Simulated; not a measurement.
# The crystal structure of LiP₅

LiP₅ (space group Pna2₁, No. 33), a = 10.508 Å, b = 6.690 Å and c = 6.608 Å. This is the relaxed structure, by PBE.

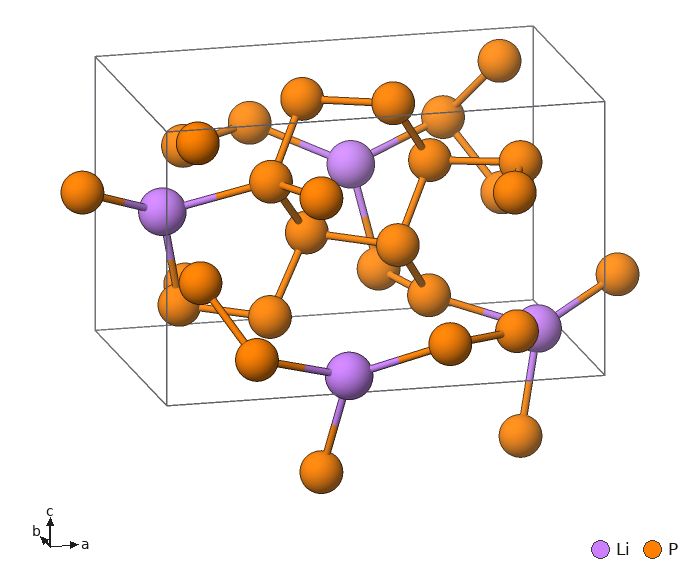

Thin lines mark the conventional cell. Atoms beyond the cell are drawn where they complete the neighbours of those inside.

Each Li has three P neighbours, 2.53–2.64 Å away. The bonds link all atoms into one three-dimensional net.

The conventional cell holds 4 formula units in 464.6 Å³, which makes a density of 2.31 g/cm³. The run says nothing on whether this crystal structure is the stable one.

Cost of the run (cell relaxation, PBE, LiP5, 24 atoms, k-mesh 3×4×4, cutoff 420 eV): 5.6 min of wall time on 1 thread of Arm Neoverse V2, shared host.
